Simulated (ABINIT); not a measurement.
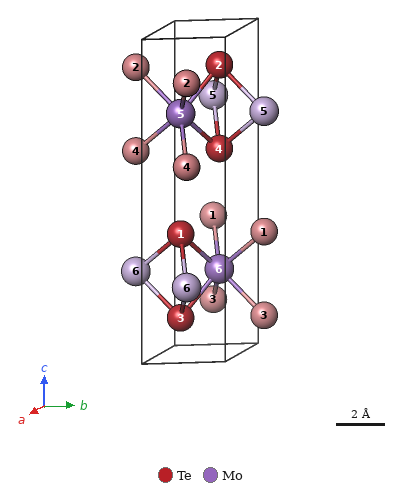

The input geometry (ball-and-stick view of the cell of the calculation, seen slightly off an axis; neighbours outside the cell are drawn fainter; atoms are numbered from 1 in the order of the input). Near neighbours in the crystal (not all of them lie inside the picture): Te has 3 Mo at 2.72 Å; Mo has 6 Te at 2.72 Å.

## Run report: MoTe₂, effective mass calculation (part 1 of 3)

System: MoTe₂ (P6₃/mmc, 6 atoms in the cell).
Method: Kohn-Sham DFT of a periodic cell, LDA, PseudoDojo NC SR LDA v0.4.1 standard, no spin polarisation (ABINIT 10.8.3).

The structure derives from an entry of the Crystallography Open Database.

**Log**
```
.Version 10.8.3 of ABINIT
 DATASET    1 : space group P6_3/m m c (#194); Bravais hP (primitive hexag.)
================================================================================
 Values of the parameters that define the memory need for DATASET  1.
     intxc =       0    ionmov =       0      iscf =       7    lmnmax =       6
     lnmax =       6     mgfft =     144  mpssoang =       3    mqgrid =    7033
     natom =       6  nloc_mem =       1    nspden =       1   nspinor =       1
    nsppol =       1      nsym =      24    n1xccc =    2501    ntypat =       2
    occopt =       1   xclevel =       1
       mpw =       10047          nfft =      186624          nkpt =           7
================================================================================
================================================================================

 DATASET    2 : space group P6_3/m m c (#194); Bravais hP (primitive hexag.)
================================================================================
 Values of the parameters that define the memory need for DATASET  2.
     intxc =       0    ionmov =       0      iscf =      -2    lmnmax =       6
     lnmax =       6     mgfft =     144  mpssoang =       3    mqgrid =    7033
     natom =       6  nloc_mem =       1    nspden =       1   nspinor =       1
    nsppol =       1      nsym =      24    n1xccc =    2501    ntypat =       2
    occopt =       1   xclevel =       1
       mpw =       10025          nfft =      186624          nkpt =           2
================================================================================
================================================================================

 DATASET    3 : space group P6_3/m m c (#194); Bravais hP (primitive hexag.)
================================================================================
 Values of the parameters that define the memory need for DATASET  3 (RF).
     intxc =       0      iscf =      -3    lmnmax =      18     lnmax =       6
     mgfft =     144  mpssoang =       3    mqgrid =    7033     natom =       6
  nloc_mem =       1    nspden =       1   nspinor =       1    nsppol =       1
      nsym =      24    n1xccc =    2501    ntypat =       2    occopt =       1
   xclevel =       1
      nfft =      186624          nkpt =           2
================================================================================
================================================================================

--------------------------------------------------------------------------------
------------- Echo of variables that govern the present computation ------------
--------------------------------------------------------------------------------
 -outvars: echo values of preprocessed input variables --------
            acell      6.6484344562E+00  6.6484344562E+00  2.6406276993E+01 Bohr
              amu      1.27600000E+02  9.59400000E+01
           diemac      6.00000000E+00
             ecut      3.50000000E+01 Hartree
           getden1          0
           getden2          1
           getden3          1
           getwfk1          0
           getwfk2          0
           getwfk3          2
             iscf1          7
             iscf2         -2
             iscf3         -3
              ixc           7
           jdtset        1    2    3
           kptopt1          1
           kptopt2          0
           kptopt3          0
         kptrlatt        6    0    0      0    6    0      0    0    1
          kptrlen1     2.64062770E+01
          kptrlen2     3.00000000E+01
          kptrlen3     3.00000000E+01
            natom           6
            nband1         46
            nband2         52
            nband3         52
           nbdbuf1          0
           nbdbuf2          2
           nbdbuf3          2
           ndtset           3
            ngfft          36      36     144
             nkpt1          7
             nkpt2          2
             nkpt3          2
             nqpt1          0
             nqpt2          0
             nqpt3          1
            nstep1         80
            nstep2        200
            nstep3        200
             nsym          24
           ntypat           2
        optdriver1          0
        optdriver2          0
        optdriver3          1
           prtden1          1
           prtden2          1
           prtden3          0
        prtebands           0
           prteig           0
            prtwf1          0
            prtwf2          1
            prtwf3          0
           rfelfd1          0
           rfelfd2          0
           rfelfd3          2
            rprim      1.0000000000E+00  0.0000000000E+00  0.0000000000E+00
                      -5.0000000000E-01  8.6602540380E-01  0.0000000000E+00
                       0.0000000000E+00  0.0000000000E+00  1.0000000000E+00
           shiftk1     0.00000000E+00  0.00000000E+00  0.00000000E+00
           shiftk2     5.00000000E-01  5.00000000E-01  5.00000000E-01
           shiftk3     5.00000000E-01  5.00000000E-01  5.00000000E-01
          spgroup         194
           tolvrs1     1.00000000E-14
           tolvrs2     0.00000000E+00
           tolvrs3     0.00000000E+00
           tolwfr1     0.00000000E+00
           tolwfr2     1.00000000E-20
           tolwfr3     1.00000000E-20
            typat      1  1  1  1  2  2
           useylm1          0
           useylm2          0
           useylm3          1
           xangst      1.7591000000E+00  1.0156168585E+00  5.2959944000E+00
                       5.1865591741E-17  2.0312337171E+00  1.2282794400E+01
                       1.7591000000E+00  1.0156168585E+00  1.6908056000E+00
                       5.1865591741E-17  2.0312337171E+00  8.6776056000E+00
                       1.7591000000E+00  1.0156168585E+00  1.0480200000E+01
                       5.1865591741E-17  2.0312337171E+00  3.4934000000E+00
            xcart      3.3242172281E+00  1.9192377115E+00  1.0007978980E+01
                       9.8011763748E-17  3.8384754230E+00  2.3211117477E+01
                       3.3242172281E+00  1.9192377115E+00  3.1951595162E+00
                       9.8011763748E-17  3.8384754230E+00  1.6398298013E+01
                       3.3242172281E+00  1.9192377115E+00  1.9804707745E+01
                       9.8011763748E-17  3.8384754230E+00  6.6015692482E+00
             xred      6.6666666667E-01  3.3333333333E-01  3.7900000000E-01
                       3.3333333333E-01  6.6666666667E-01  8.7900000000E-01
                       6.6666666667E-01  3.3333333333E-01  1.2100000000E-01
                       3.3333333333E-01  6.6666666667E-01  6.2100000000E-01
                       6.6666666667E-01  3.3333333333E-01  7.5000000000E-01
                       3.3333333333E-01  6.6666666667E-01  2.5000000000E-01
            znucl       52.00000   42.00000

================================================================================

 chkinp: Checking input parameters for consistency, jdtset=   1.

 chkinp: Checking input parameters for consistency, jdtset=   2.

 chkinp: Checking input parameters for consistency, jdtset=   3.

================================================================================
== DATASET  1 ==================================================================

--- !DatasetInfo
iteration_state: {dtset: 1, }
dimensions: {natom: 6, nkpt: 7, mband: 46, nsppol: 1, nspinor: 1, nspden: 1, mpw: 10047, }
cutoff_energies: {ecut:  35.0, pawecutdg:  -1.0, }
electrons: {nelect:   9.20000000E+01, charge:   0.00000000E+00, occopt:   1.00000000E+00, tsmear:   1.00000000E-02, }
meta: {optdriver: 0, ionmov: 0, optcell: 0, iscf: 7, paral_kgb: 0, }
...

 Exchange-correlation functional for the present dataset will be:
  LDA: Perdew-Wang 92 LSD fit to Ceperley-Alder data - ixc=7
  J.P.Perdew and Y.Wang, PRB 45, 13244 (1992)

 Real(R)+Recip(G) space primitive vectors, cartesian coordinates (Bohr,Bohr^-1):
 R(1)=  6.6484345  0.0000000  0.0000000  G(1)=  0.1504113  0.0868400  0.0000000
 R(2)= -3.3242172  5.7577131  0.0000000  G(2)=  0.0000000  0.1736801  0.0000000
 R(3)=  0.0000000  0.0000000 26.4062770  G(3)=  0.0000000  0.0000000  0.0378698
 Unit cell volume ucvol=  1.0108264E+03 bohr^3
 Angles (23,13,12)=  9.00000000E+01  9.00000000E+01  1.20000000E+02 degrees

 getcut: wavevector=  0.0000  0.0000  0.0000  ngfft=  36  36 144
         ecut(hartree)=     35.000   => boxcut(ratio)=   2.03322

--- Pseudopotential description ------------------------------------------------
- pspini: atom type   1  psp file is ./Te.upf
  52.00000  16.00000  180309                  znucl, zion, pspdat
12 -1012 2 -1 1278                            pspcod,pspxc,lmax,lloc,mmax
     nproj     2     2     2

- pspini: atom type   2  psp file is ./Mo.upf
  42.00000  14.00000  180309                  znucl, zion, pspdat
12 -1012 2 -1 1602                            pspcod,pspxc,lmax,lloc,mmax
     nproj     2     2     2

   1.62257450E+04                                ecore*ucvol(ha*bohr**3)
--------------------------------------------------------------------------------

================================================================================

--- !BeginCycle
iteration_state: {dtset: 1, }
solver: {iscf: 7, nstep: 80, nline: 4, wfoptalg: 0, }
tolerances: {tolvrs: 1.00E-14, }
...

     iter   Etot(hartree)      deltaE(h)  residm     vres2
 ETOT  1  -557.04953569619    -5.570E+02 1.194E+00 4.510E+03
 ETOT  2  -553.13541241019     3.914E+00 3.938E-02 7.823E+04
 ETOT  3  -558.81217489772    -5.677E+00 1.202E-02 6.102E+03
 ETOT  4  -559.26536161803    -4.532E-01 2.294E-02 6.463E+02
 ETOT  5  -559.30590392045    -4.054E-02 4.245E-03 2.328E+02
 ETOT  6  -559.32213876149    -1.623E-02 1.320E-03 1.893E+01
 ETOT  7  -559.32360175345    -1.463E-03 2.520E-04 8.857E+00
 ETOT  8  -559.32430897907    -7.072E-04 1.944E-04 4.890E-01
 ETOT  9  -559.32437717258    -6.819E-05 6.128E-05 4.734E-01
 ETOT 10  -559.32442291459    -4.574E-05 4.776E-05 1.003E-03
 ETOT 11  -559.32443041721    -7.503E-06 1.661E-05 1.626E-03
 ETOT 12  -559.32443402066    -3.603E-06 1.313E-05 7.701E-04
 ETOT 13  -559.32443582175    -1.801E-06 4.603E-06 2.579E-05
 ETOT 14  -559.32443670433    -8.826E-07 3.696E-06 1.244E-05
 ETOT 15  -559.32443715360    -4.493E-07 1.283E-06 4.236E-05
 ETOT 16  -559.32443739087    -2.373E-07 1.035E-06 1.226E-05
 ETOT 17  -559.32443751342    -1.225E-07 3.600E-07 8.207E-07
 ETOT 18  -559.32443757728    -6.387E-08 2.902E-07 3.800E-07
 ETOT 19  -559.32443761078    -3.350E-08 1.011E-07 1.500E-08
 ETOT 20  -559.32443762834    -1.756E-08 8.148E-08 6.581E-08
 ETOT 21  -559.32443763765    -9.307E-09 2.840E-08 2.151E-10
 ETOT 22  -559.32443764250    -4.852E-09 2.290E-08 2.633E-08
 ETOT 23  -559.32443764510    -2.601E-09 7.988E-09 2.732E-09
 ETOT 24  -559.32443764645    -1.348E-09 6.437E-09 1.466E-08
 ETOT 25  -559.32443764719    -7.351E-10 2.248E-09 6.133E-09
 ETOT 26  -559.32443764755    -3.593E-10 1.809E-09 1.546E-08
 ETOT 27  -559.32443764775    -2.083E-10 6.346E-10 1.949E-08
 ETOT 28  -559.32443764784    -8.231E-11 5.055E-10 3.844E-08
 ETOT 29  -559.32443764791    -7.321E-11 1.796E-10 3.775E-08
 ETOT 30  -559.32443764796    -4.559E-11 1.437E-10 2.752E-08
 ETOT 31  -559.32443764796    -4.206E-12 5.033E-11 2.715E-08
 ETOT 32  -559.32443764798    -2.001E-11 4.048E-11 2.797E-08
 ETOT 33  -559.32443764798    -3.411E-12 1.432E-11 3.838E-08
 ETOT 34  -559.32443764797     8.185E-12 1.339E-11 3.467E-09
 ETOT 35  -559.32443764800    -2.103E-11 3.748E-12 2.715E-09
 ETOT 36  -559.32443764797     2.774E-11 3.943E-12 3.395E-09
 ETOT 37  -559.32443764797     1.705E-12 9.974E-13 2.225E-10
 ETOT 38  -559.32443764799    -1.910E-11 9.496E-13 4.263E-10
 ETOT 39  -559.32443764797     1.535E-11 2.452E-13 3.454E-10
 ETOT 40  -559.32443764798    -1.046E-11 2.516E-13 3.697E-10
 ETOT 41  -559.32443764802    -3.570E-11 6.503E-14 3.825E-10
 ETOT 42  -559.32443764798     3.672E-11 6.768E-14 4.409E-10
 ETOT 43  -559.32443764797     9.322E-12 1.756E-14 4.900E-10
 ETOT 44  -559.32443764798    -9.663E-12 1.842E-14 3.406E-10
 ETOT 45  -559.32443764801    -2.944E-11 4.804E-15 2.997E-10
 ETOT 46  -559.32443764799     2.171E-11 4.972E-15 6.425E-11
 ETOT 47  -559.32443764799    -1.478E-12 1.121E-15 2.140E-11
 ETOT 48  -559.32443764797     1.933E-11 2.288E-15 6.811E-11
 ETOT 49  -559.32443764798    -1.000E-11 4.184E-16 1.905E-13
 ETOT 50  -559.32443764799    -1.262E-11 3.800E-16 4.118E-13
 ETOT 51  -559.32443764797     1.762E-11 6.118E-17 3.199E-13
 ETOT 52  -559.32443764799    -1.648E-11 8.411E-17 2.832E-13
 ETOT 53  -559.32443764798     1.285E-11 1.404E-17 2.107E-13
 ETOT 54  -559.32443764797     1.319E-11 2.182E-17 5.661E-15

 At SCF step   54       vres2   =  5.66E-15 < tolvrs=  1.00E-14 =>converged.

 Cartesian components of stress tensor (hartree/bohr^3)
  sigma(1 1)=  1.00849400E-04  sigma(3 2)=  0.00000000E+00
  sigma(2 2)=  1.00849399E-04  sigma(3 1)=  0.00000000E+00
  sigma(3 3)=  8.35740524E-05  sigma(2 1)=  0.00000000E+00

--- !ResultsGS
iteration_state: {dtset: 1, }
comment   : Summary of ground state results
lattice_vectors:
- [  6.6484345,   0.0000000,   0.0000000, ]
- [ -3.3242172,   5.7577131,   0.0000000, ]
- [  0.0000000,   0.0000000,  26.4062770, ]
lattice_lengths: [   6.64843,    6.64843,   26.40628, ]
lattice_angles: [ 90.000,  90.000, 120.000, ] # degrees, (23, 13, 12)
lattice_volume:   1.0108264E+03
convergence: {deltae:  1.319E-11, res2:  5.661E-15, residm:  2.182E-17, diffor: null, }
etotal    :  -5.59324438E+02
entropy   :   0.00000000E+00
fermie    :   2.84562446E-01
cartesian_stress_tensor: # hartree/bohr^3
- [  1.00849400E-04,   0.00000000E+00,   0.00000000E+00, ]
- [  0.00000000E+00,   1.00849399E-04,   0.00000000E+00, ]
- [  0.00000000E+00,   0.00000000E+00,   8.35740524E-05, ]
pressure_GPa:  -2.7977E+00
xred      :
- [  6.6667E-01,   3.3333E-01,   3.7900E-01, Te]
- [  3.3333E-01,   6.6667E-01,   8.7900E-01, Te]
- [  6.6667E-01,   3.3333E-01,   1.2100E-01, Te]
- [  3.3333E-01,   6.6667E-01,   6.2100E-01, Te]
- [  6.6667E-01,   3.3333E-01,   7.5000E-01, Mo]
- [  3.3333E-01,   6.6667E-01,   2.5000E-01, Mo]
cartesian_forces: # hartree/bohr
- [  2.70002935E-29,  -1.71474894E-28,  -5.21692056E-03, ]
- [  2.70002935E-29,   2.02652147E-28,  -5.21692056E-03, ]
- [  1.89002054E-28,  -7.79431336E-29,   5.21692056E-03, ]
- [ -2.97003228E-28,   1.55886267E-29,   5.21692056E-03, ]
- [  3.51003815E-28,  -1.71474894E-28,   1.44560290E-19, ]
- [ -2.97003228E-28,   2.02652147E-28,   1.44560290E-19, ]
force_length_stats: {min:   1.44560290E-19, max:   5.21692056E-03, mean:   3.47794704E-03, }
...

 Integrated electronic density in atomic spheres:
 ------------------------------------------------
 Atom  Sphere_radius  Integrated_density
    1        2.00000         11.97438919
    2        2.00000         11.97438919
    3        2.00000         11.97438919
    4        2.00000         11.97438919
    5        2.00000         10.54324010
    6        2.00000         10.54324010
================================================================================

 ----iterations are completed or convergence reached----
```

The command was `abinit run.abi > log 2>&1`.
